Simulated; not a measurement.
# Band structure of BaO₂

BaO₂ (space group Cmmm, No. 65), a = 3.883 Å, b = 6.809 Å and c = 3.441 Å. The bands below were computed with LDA (a plane-wave cutoff of 420 eV and 8 × 8 × 8 k-points). Dots are the computed points. Zero is the top of the valence band.

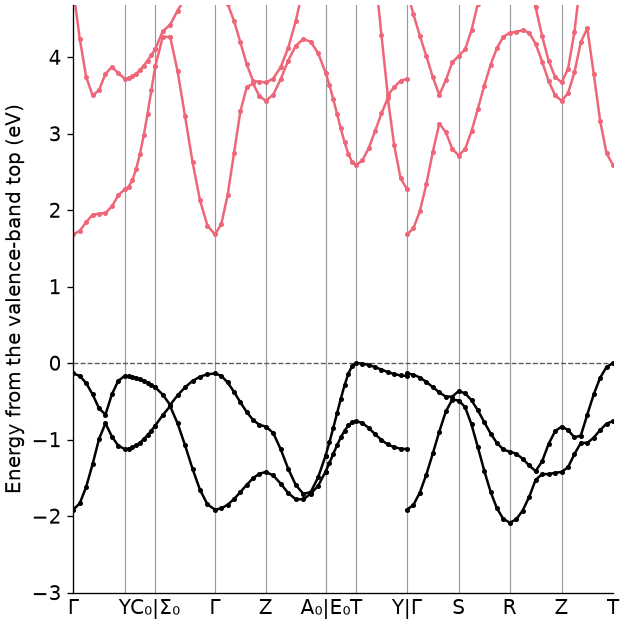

**Where on the path does the valence band peak?** At T.

**Where is the bottom of the conduction band?** At Γ.

**Is the gap on this path direct, and how large is it?** Indirect, 1.68 eV; the smallest vertical gap is 1.82 eV.

Gaps from LDA tend to fall short of measured ones, often by a third or more. Spin–orbit coupling isn't included. Whether BaO₂ takes this structure at room conditions isn't tested here.

Measured cost of the runs behind these results (LDA, BaO2, 3 atoms, k-mesh 8×8×8, cutoff 420 eV), all on 2 threads of Arm Neoverse V1, shared host:

| run | dense mesh | wall time |
| --- | --- | --- |
| cell relaxation | – | 17 s |
| SCF, dense-mesh levels and bands, from a saved state | 12×12×12 | 8.9 s |
